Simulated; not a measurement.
# Monolayer MnGa2S4: surface electronic structure, part 3 of 5

How far below the vacuum do the levels of monolayer MnGa2S4 lie, and where along the normal do they sit?

DFT, PBEsol, plane-wave PAW, default files, scalar-relativistic.

So far, work function, upper face (eV): step 3 (relaxation) 4.01.

## Step 4: Layer-resolved bands, DOS and potential

The main run: bands along the zone's path, the projected DOS and the planar potential.

input.yaml reads:

```yaml
crystal:
  lattice:
    - [3.7448897538, 0.0, 0.0]
    - [-1.8724448769, 3.2431696612, 0.0]
    - [0.0, 0.0, 24.1236431326]
  atoms:
    - { symbol: S, position: [0.6666666667, 0.3333333333, 0.6838635758] }
    - { symbol: Ga, position: [0.3333333333, 0.6666666667, 0.6454591004] }
    - { symbol: S, position: [0.3333333333, 0.6666666667, 0.5532517935] }
    - { symbol: Ga, position: [0.6666666667, 0.3333333333, 0.4967672209] }
    - { symbol: S, position: [0.0, 0.0, 0.4483450608] }
    - { symbol: Mn, position: [0.0, 0.0, 0.3509339911], spin: 4.0 }
    - { symbol: S, position: [0.6666666667, 0.3333333333, 0.3193310635] }
magnetization:
  spin_polarized: true
kpoints:
  mp_grid: { grid: [12, 12, 1] }
scf:
  occupations: { method: fermi_dirac, width: 0.05 }
  n_extra_bands: 9
hamiltonian:
  xc: pbesol
  pseudopotentials: { kind: paw }
output:
  forces: true
  write_potential: true
  volumetric_format: []
  efg: { contact_densities: true }
  dos:
    projected: true
    de: 0.05
    e_range: [-30, 12]
    method: { smearing: { sigma: 0.15, scheme: gaussian } }
  eigenstates:
    kpoints:
      - [0.33333333, 0.33333333, 0.0]
      - [0.31666667, 0.31666667, 0.0]
      - [0.3, 0.3, 0.0]
      - [0.28333333, 0.28333333, 0.0]
      - [0.26666667, 0.26666667, 0.0]
      - [0.25, 0.25, 0.0]
      # [... 40 more points ...]
      - [0.36666667, 0.26666667, 0.0]
      - [0.35, 0.3, 0.0]
    e_range: [-8.0, 4.0]
    unfold:
      supercell_matrix: [[1, 0, 0], [0, 1, 0], [0, 0, 1]]
      layers:
        axis: 3
        edges: [0.153519, 0.399503, 0.417089, 0.586106, 0.599355, 0.849675]
efield:
  axis: 3
  dipole_correction: true
```

Run with:

```console
$ dft run input.yaml --threads 4 --pin off --max-ram 12288MiB --backend cpu --events-out ev --progress --plain --runs-dir out
```

Numbers of over 12 decimals in the logs are rounded to 6 here.

The program printed:

```text
[...]
Crystal: 7 atoms, lattice volume = 292.989 Å³
Basis set: ecut = 420 eV, 5769 PW (Γ), exchange–correlation on 54×54×324 points (8 copies of the dense FFT grid, shifted against one another)
Bands: 42, of which v1, the nominal top of the filled ones, is band 33 counted from 1 (32 counted from 0)
Symmetry: 6 space group operations
k-points: 19 of 144 (time reversal used)
[...]
Starting moments: Σ|m| = 4 μB on 1 of 7 sites
[...]
SCF iter   1: F=—  HF=-14899.042174 eV  |F-HF|=—  |Δ(HF+E_count)|=         —  Δρ=1.91e-2 (↑1.91e-2 ↓1.80e-2)  dr2=6.03e0  dr2_m=3.32e-1  M=4.674 μB ∫|m|=4.702 μB  β_m=1.00  ethr=3.10e-3  p=0.000 e·Å  D=6.96e-7 V/Å  ΔV_dip=-0.00 eV  dr2_dipole=1.54e0  V_vac-E_F(+/−)=5.63/5.63 eV  ⟨swp⟩=9.7  Hψ=7680  notcnv=0  defer=4
[...]
SCF iter  14: F=-14898.302189 eV  HF=-14898.302189 eV  |F-HF|=1.12e-9  |Δ(HF+E_count)|=   4.36e-8  Δρ=7.01e-7 (↑7.01e-7 ↓4.29e-7)  dr2=7.05e-9  dr2_m=1.32e-10  M=4.376 μB ∫|m|=4.478 μB  ethr=1.54e-10  p=0.109 e·Å  D=6.74e-2 V/Å  ΔV_dip=-1.63 eV  dr2_dipole=1.10e-9  V_vac-E_F(+/−)=4.01/5.63 eV  ⟨swp⟩=17.8  Hψ=13283  notcnv=0
SCF 1 converged in 14 iterations: F = -14898.302189 eV  dr2 = 7.05e-9
[...]
efield: sawtooth ramp at fractional position 0.9516 (kept from the solve that this one continues, or follows in the run), width 0.1000; the density the first Hamiltonian is built on has a dipole p = 0.109 e·Å; the dipole correction subtracts the counter field D = 6.74e-2 V/Å, which shifts the + side's vacuum level by -1.63 eV against the − side's; the planar-averaged density in the ramp window peaks in size at 3.6e-6 e/Å³
SCF converged after 14 iterations
Magnetization: 4.3763 μB (34.6882 up, 30.3118 down)
Absolute magnetization: 4.4758 μB (∫|ρ↑−ρ↓|, with the PAW one-centre terms)
[...]
Per-site moments (μB) at R_I (Å): [(0.00348632, 0.970301), (0.00212592, 0.917555), (0.00788241, 0.917555), (-0.00407557, 1.013713), (0.014191, 0.969338), (3.643223, 0.945692), (0.071960, 0.945692)]
Free energy (F): -14898.302189 eV
[...]
Internal energy: -14898.287588 eV  (E = F + TS)
E sigma→0 (E₀):  -14898.294888 eV
Entropy (-TS):   -0.014601 eV (-2.086 meV/atom)
Fermi energy:    1.279416 eV
Dipole field:    D = 0.067413 V/Å  (p = 0.109152 e·Å, saw-weighted, corrected)
Work function:   Φ+ = 4.0057 eV   Φ− = 5.6319 eV
[...]
--- Forces (eV/Å), atoms counted from 1 ---
  atom   1  S     -0.00000000     0.00000000     0.08138329
  atom   2  Ga     0.00000000    -0.00000000     0.02876057
  atom   3  S     -0.00000000    -0.00000000     0.04278204
  atom   4  Ga     0.00000000    -0.00000000    -0.00052145
  atom   5  S      0.00000000     0.00000000    -0.01424292
  atom   6  Mn    -0.00000000     0.00000000    -0.07386457
  atom   7  S      0.00000000     0.00000000    -0.06430382
  max |Σ_I F_I| component: 6.85e-6 eV/Å
--- PAW observables at the nuclei: V_zz in 10²¹ V/m², potentials from the cell's mean, atoms counted from 1 ---
  atom   1  S  V_zz =   -10.592790   η = 0.0000   by run symmetry: allowed
            electrostatic potential = -1624.946727 V   contact ρ = 19702.606224 e/Å³   contact ρ_s (e/Å³): all electrons -0.242358, valence -0.235789
  atom   2  Ga V_zz =    -4.504641   η = 0.0000   by run symmetry: allowed
[...]
atom   3  S  V_zz =    +7.960900   η = 0.0000   by run symmetry: allowed
[...]
atom   4  Ga V_zz =    +2.314294   η = 0.0000   by run symmetry: allowed
[...]
atom   5  S  V_zz =    -4.073909   η = 0.0000   by run symmetry: allowed
[...]
atom   6  Mn V_zz =    +0.092620   η = 0.0000   by run symmetry: allowed
[...]
atom   7  S  V_zz =    -5.656498   η = 0.0000   by run symmetry: allowed
[...]
--- Band table (eV; the first three rows and the last of 38) ---
  k-point 0 ↑: bands = [... 29 lower, -1.1793, -0.8636, -0.8636, 0.5140, 1.2147, 2.0226, 2.2828, 2.2828, ... 5 higher]
  k-point 1 ↑: bands = [... 29 lower, -1.3138, -1.0017, -0.7696, 0.8044, 1.4550, 1.9006, 2.1684, 2.2901, ... 5 higher]
  k-point 2 ↑: bands = [... 29 lower, -1.4616, -1.2314, -0.6969, 0.9318, 1.2366, 1.8697, 1.9126, 2.4596, ... 5 higher]
  k-point 18 ↓: bands = [... 29 lower, -0.8818, 1.3910, 1.9742, 2.4239, 2.6041, 3.1627, 3.3263, 3.3324, ... 5 higher]
```

It took 16 s on 4 threads of AMD EPYC 9R45, shared host; peak memory 1.2 GiB.

Numbers from this step:

```
free energy                                    : -14898.3022 eV
energy at zero smearing                        : -14898.2949 eV
Fermi energy                                   : 1.279 eV
site moments                                   : 0.003486, 0.002126, 0.007882, -0.004076, 0.01419, 3.643, 0.07196 μB
zero of energy                                 : Fermi level
share of occupied states in no projected shell : 0.006 of the occupied states in the window
DOS at the Fermi level                         : 1.922 states/eV/cell
```

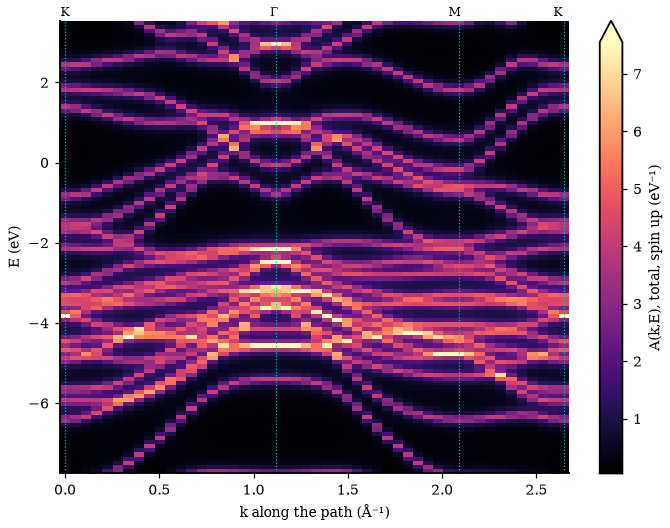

A(k,E), total, spin up over k along the path and E. Zero: Fermi level.

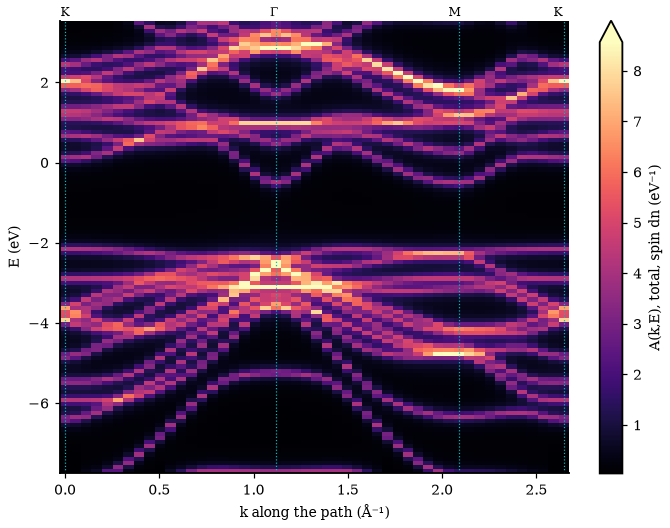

A(k,E), total, spin dn over k along the path and E. Zero: Fermi level.

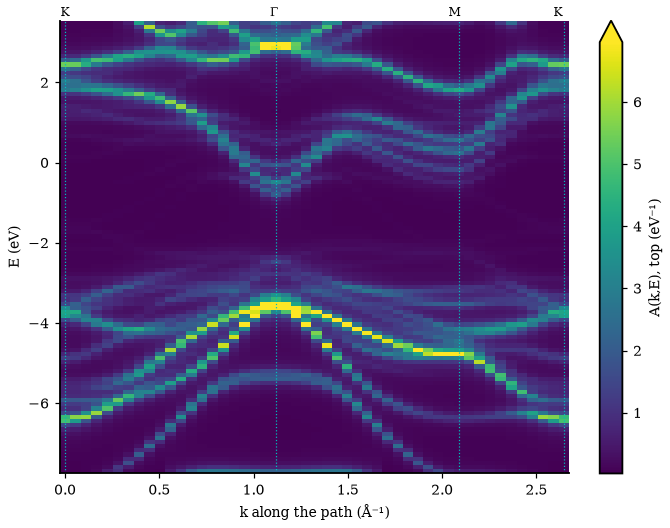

A(k,E), top over k along the path and E. Zero: Fermi level.

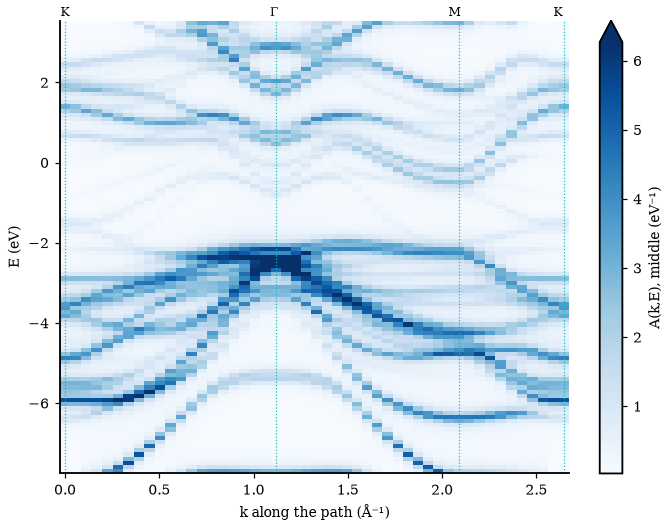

A(k,E), middle over k along the path and E. Zero: Fermi level.

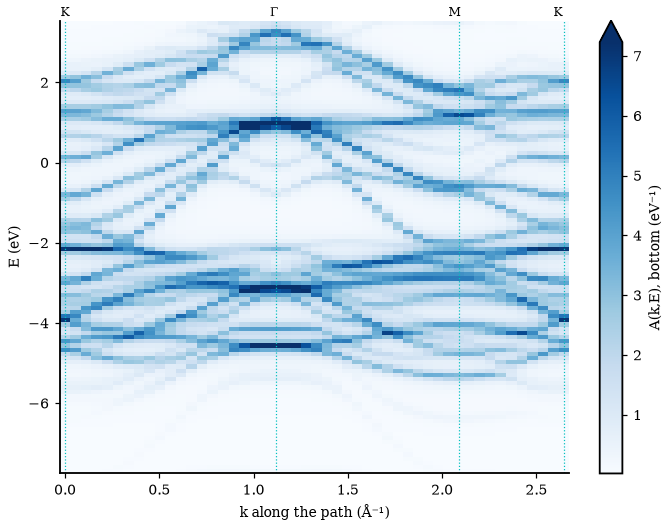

A(k,E), bottom over k along the path and E. Zero: Fermi level.

Peaks of A(k,E) at the labelled points: for each region the eleven nearest the zero at most, each over 6 % of that point's highest, and the highest may be left out; weight and spread sum the levels within three half widths or 0.3 eV, so near peaks share levels. Peaks of the spectral function, the first 40 of 129 rows:

| point | weight on | E (eV) | A (1/eV) | weight near the peak | rms spread of levels (eV) |
| --- | --- | --- | --- | --- | --- |
| K | total | -2.14 | 7.894 | 2 | 0.02 |
| K | total | -1.68 | 4.881 | 2 | 0.105 |
| K | total | -1.48 | 4.785 | 2 | 0.105 |
| K | total | -0.84 | 4.222 | 1 | 0 |
| K | total | 0.12 | 4.192 | 1 | 0 |
| K | total | 0.7 | 4.409 | 1 | 0 |
| K | total | 1.16 | 5.455 | 3 | 0.098 |
| K | total | 1.34 | 8.242 | 3 | 0.098 |
| K | total | 1.88 | 9.375 | 4 | 0.092 |
| K | total | 2.04 | 9.748 | 4 | 0.092 |
| K | total | 2.44 | 8.001 | 2 | 0.021 |
| K | top | -5.66 | 0.889 | 0.719 | 0.193 |
| K | top | -5.46 | 0.734 | 0.273 | 0.097 |
| K | top | -4.86 | 1.272 | 0.381 | 0.044 |
| K | top | -3.8 | 4.338 | 1.803 | 0.081 |
| K | top | -3.68 | 4.399 | 1.856 | 0.09 |
| K | top | -3.34 | 1.048 | 0.389 | 0.127 |
| K | top | 1.14 | 0.655 | 0.26 | 0.11 |
| K | top | 1.36 | 0.7 | 0.26 | 0.11 |
| K | top | 1.86 | 3.394 | 1.315 | 0.096 |
| K | top | 2.04 | 2.954 | 1.315 | 0.096 |
| K | top | 2.44 | 5.452 | 1.426 | 0.021 |
| K | middle | -4.46 | 0.607 | 0.066 | 0.033 |
| K | middle | -3.8 | 3.554 | 1.627 | 0.117 |
| K | middle | -3.6 | 3.979 | 2.299 | 0.163 |
| K | middle | -2.9 | 2.758 | 0.663 | 0.013 |
| K | middle | -2.14 | 0.46 | 0.095 | 0.019 |
| K | middle | -1.68 | 0.71 | 0.39 | 0.1 |
| K | middle | -1.48 | 1.138 | 0.39 | 0.1 |
| K | middle | 0.7 | 1.514 | 0.359 | 0 |
| K | middle | 1.38 | 3.388 | 0.945 | 0.072 |
| K | middle | 1.88 | 3.059 | 0.971 | 0.078 |
| K | middle | 2.44 | 1.553 | 0.385 | 0.021 |
| K | bottom | -3.32 | 3.24 | 1.104 | 0.104 |
| K | bottom | -2.96 | 4.672 | 1.167 | 0.023 |
| K | bottom | -2.14 | 7.252 | 1.87 | 0.02 |
| K | bottom | -1.68 | 3.952 | 1.513 | 0.105 |
| K | bottom | -1.48 | 3.368 | 1.513 | 0.105 |
| K | bottom | -0.84 | 4.086 | 0.986 | 0 |
| K | bottom | 0.12 | 3.838 | 0.937 | 0 |

The DOS has structure finer than the step of the table below, so its rows give means over 2 eV, whole bins alone (the curve runs from -18.6 to 3.27 eV). Peaks (eV: height): total -16.4: 24.9, -15.7: 27.0, -4.1: 8.91, -3.0: 7.38; S 3p -6.2: 2.02, -4.1: 6.24, -3.1: 5.58, -2.2: 4.33; Mn 3d -4.3: 1.64, -2.8: 2.17, 1.0: 3.15, 2.2: 1.66; S 3s -16.6: 0.734, -13.9: 2.15, -13.0: 4.08, -12.5: 2.83; Ga 4p -6.2: 0.805, -4.8: 0.872, -4.1: 0.887, 2.6: 2.07.

* holds the states left over by the projection beside any projected weight of its own. DOS against E, zero at the Fermi level; means over each step; 7 of 9 lines; values in states/eV/cell:

```
E (eV)    total     S 3p    Mn 3d    S 3s   Ga 4p    Ga 4s   Mn 4p*
   -16     10.2   0.0472   4.3e-4   0.321  0.0580   0.0636   2.5e-5
   -14     2.60   0.0349  0.00716    1.70   0.451    0.155   5.0e-4
   -12     1.18  0.00832   0.0433   0.994  0.0273  0.00826  0.00232
   -10  0.00245  0.00119        0  3.7e-5  1.7e-4  0.00102   2.4e-5
    -8     1.60    0.782  0.00722   0.104  0.0642    0.623   0.0110
    -6     2.38     1.55   0.0903  0.0886   0.443    0.126   0.0179
    -4     6.22     4.34     1.04  0.0910   0.544   0.0479   0.0581
    -2     3.32     1.90     1.22  0.0419  0.0585   0.0170   0.0543
     0     2.82    0.934     1.04  0.0952   0.167    0.406    0.162
     2     3.72    0.839     1.34   0.149   0.678    0.382    0.327
```

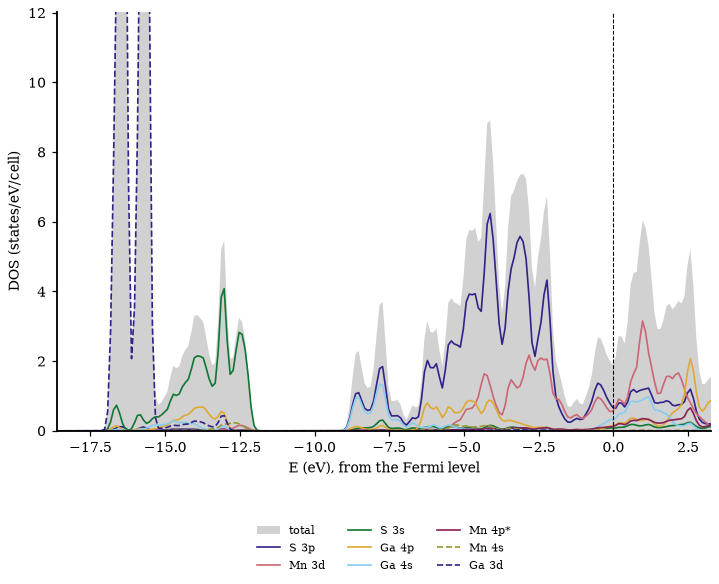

DOS against E. The peaks of deep states run off the scale.

Sums over each group's atoms; a table of it gives point samples, which can step over narrow peaks. DOS of the group against E, zero at the Fermi level; 7 of 16 lines; values in states/eV:

```csv
E (eV),other layers: Mn 3d,other layers: S 3p,inner group: S 3p,layer 1: S 3p,layer 3: S 3p,other layers: S 3s,layer 2: Ga 4p
-17.5,0,0,0,0,0,0,0
-15.0,8.2e-4,2.5e-4,0.00400,0.0122,0.00781,4.7e-4,0.0899
-12.5,0.139,0.0157,0.00209,8.3e-5,9.3e-4,2.49,0.00245
-10.0,0,0,0,0,0,0,0
-7.5,0.00995,0.00230,0.290,0.170,0.288,0.00124,0.0452
-5.0,0.510,0.881,0.669,1.12,0.528,0.0126,0.430
-2.5,1.95,0.878,0.828,0.132,0.974,0.0458,0.0146
0.0,0.633,0.365,0.152,0.0721,0.0978,0.0131,0.121
2.5,0.949,0.275,0.157,0.402,0.166,0.0118,1.25
```

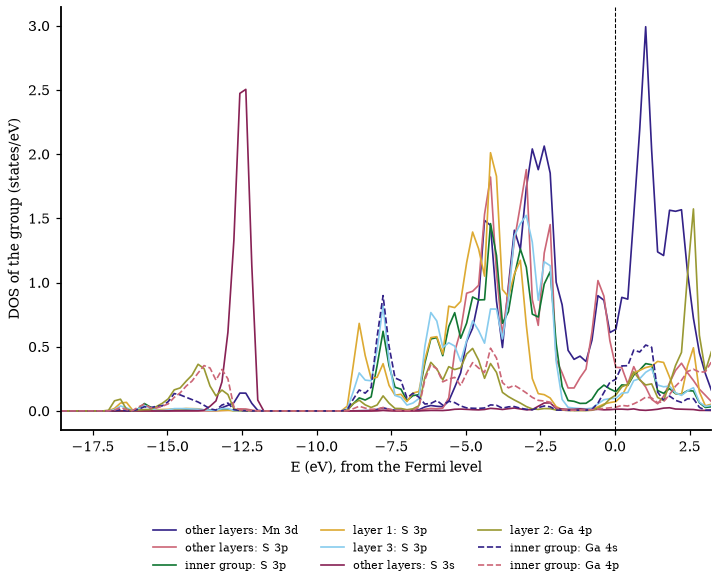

DOS of the group against E.

Simulated valence spectra by photon energy, shown to 13 eV, since a deeper line would dwarf them at some energies; the 100 % can be that line's tail at the edge; this run's widths, added to any smearing of the DOS itself: Gaussian 0.6 eV, Lorentzian 0.2 eV plus 0.03 an eV of depth. The intensity by binding energy, zero at the Fermi level; values in % of the maximum within 13 eV:

```
binding energy (eV)  21.2 eV  40.8 eV  1486.7 eV  2150 eV  9251.7 eV
                 -1     1.36     2.05       1.67     1.35      0.804
                  0     12.2     18.8       13.2     11.7       10.1
                  1     16.0     25.4       13.5     10.8       5.58
                  2     46.9     62.1       32.8     25.1       9.32
                  3     93.5     99.9       59.7     46.3       16.9
                  4     98.2     93.3       63.3     51.1       23.0
                  5     72.3     63.8       49.8     41.6       22.5
                  6     40.8     32.5       32.9     29.1       20.5
                  7     14.9     15.2       20.6     20.1       22.6
                  8     21.4     24.1       36.4     37.2       48.0
                  9     8.65     11.6       16.1     15.8       18.7
                 10     1.54     4.79       7.83     6.76       5.37
                 11    0.786     6.05       11.6     10.2       8.07
                 12        -     14.4       39.2     39.4       40.4
```

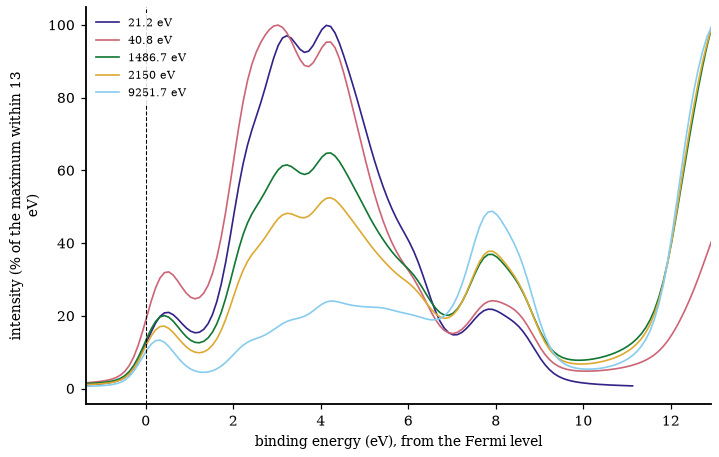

Intensity against binding energy.

Maxima picked by a test of local sharpness, so broad peaks and shoulders can be missing; peaks within 0.45 eV of a curve's cut are left out. Valence peaks, by row:

| photon energy (eV) | binding energy (eV) | height (% of the maximum within 13 eV) | main shell | its share (%) |
| --- | --- | --- | --- | --- |
| 21.2 | 7.85 | 21.88 | S 3p | 95.06 |
| 21.2 | 4.15 | 100 | S 3p | 83.75 |
| 21.2 | 3.2 | 97.07 | S 3p | 82.09 |
| 21.2 | 0.5 | 21.01 | S 3p | 61.27 |
| 40.8 | 16.4 | 416 | Ga 3d | 97.72 |
| 40.8 | 7.95 | 24.16 | S 3p | 52.99 |
| 40.8 | 4.2 | 95.5 | S 3p | 52.44 |
| 40.8 | 3 | 100 | Mn 3d | 57.58 |
| 40.8 | 0.5 | 32.18 | Mn 3d | 78.2 |
| 1487 | 16.2 | 581.3 | Ga 3d | 97.32 |
| 1487 | 7.9 | 36.99 | Ga 4s | 46 |
| 1487 | 4.2 | 64.9 | S 3p | 63.81 |
| 1487 | 3.2 | 61.55 | S 3p | 66.52 |
| 1487 | 0.4 | 20.09 | S 3p | 38.14 |
| 2150 | 16.2 | 387 | Ga 3d | 95.72 |
| 2150 | 14 | 108.3 | S 3s | 64.76 |
| 2150 | 7.9 | 37.88 | Ga 4s | 54.54 |
| 2150 | 4.2 | 52.54 | S 3p | 61.1 |
| 2150 | 3.25 | 48.22 | S 3p | 66.21 |
| 2150 | 0.4 | 17.24 | S 3p | 35.52 |
| 9252 | 15.75 | 69.54 | Ga 3d | 65.39 |
| 9252 | 13.1 | 101.3 | S 3s | 90.23 |
| 9252 | 7.9 | 48.85 | Ga 4s | 78.78 |
| 9252 | 4.25 | 24.09 | S 3p | 36.83 |
| 9252 | 0.3 | 13.38 | Ga 4s | 59.08 |

From the Fermi level. The planar mean, electrostatic potential by z:

```csv
z (Å),"planar mean, electrostatic potential (eV)"
0,4.79
1,5.47
2,5.63
3,5.63
4,5.63
5,5.62
6,5.42
7,0.877
8,-11.2
9,-3.32
10,1.27
11,-6.74
12,-5.46
13,-5.70
14,-0.963
15,-3.09
16,-9.88
17,-3.59
18,3.61
19,3.99
20,4.00
21,4.01
22,4.01
23,4.04
```

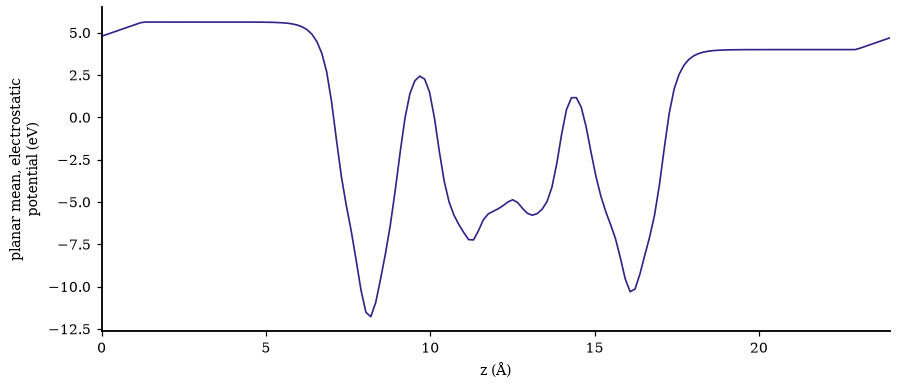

Planar mean, electrostatic potential against z.

(Part 3 of 5 ends here.)

[Logs are printed without paths, hosts, clocks, repeated set-up lines and the standing remarks that a program may print on its own settings, such as how far it seeks lower states.]

[Hosts, paths, dates, database ids (printed as entryN), source tags and the programs' standing remarks are cut or masked in the printed files.]

[Maps of the electrostatic potential energy from the program leave out the sawtooth potential of an applied field or a dipole correction, so their vacuum need not be flat; work functions include it.]
